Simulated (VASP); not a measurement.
# Electron bands of InSe

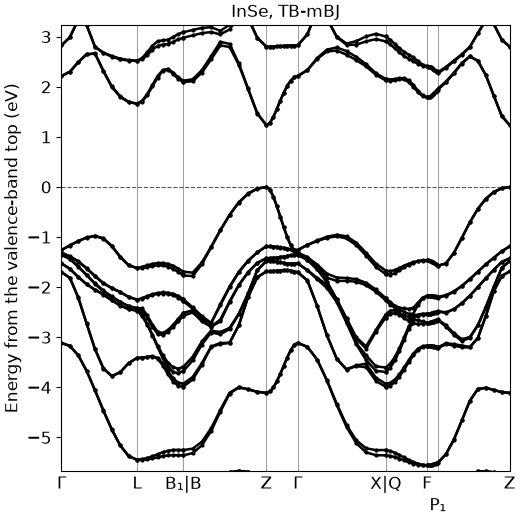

InSe, trigonal, space group R3m (No. 160), with a = 4.000 Å and c = 24.950 Å. The plot shows bands computed with TB-mBJ and spin–orbit coupling in VASP (a plane-wave cutoff of 350 eV and 6 × 6 × 6 k-points). Dots are the computed points. Zero is the top of the valence band.

Both band edges lie at Z on this path. The smallest gap on the path, 1.23 eV, is a vertical one to within 0.01 eV.

| point | highest filled (eV) | lowest empty (eV) | difference (eV) |
| --- | --- | --- | --- |
| Γ | −1.26 | 2.21 | 3.47 |
| L | −1.62 | 1.66 | 3.28 |
| B₁ | −1.69 | 2.09 | 3.78 |
| B | −1.69 | 2.09 | 3.78 |
| Z | 0.00 | 1.23 | 1.23 |
| X | −1.67 | 2.13 | 3.79 |
| Q | −1.67 | 2.13 | 3.79 |
| F | −1.46 | 1.79 | 3.25 |
| P₁ | −1.57 | 1.95 | 3.52 |

Cost of the run (VASP, SCF and bands, TB-mBJ, spin-orbit, InSe, 4 atoms, k-mesh 6×6×6, cutoff 350 eV): 21 min of wall time on 8 MPI ranks of AMD EPYC 7R43 (Zen 3), shared host.
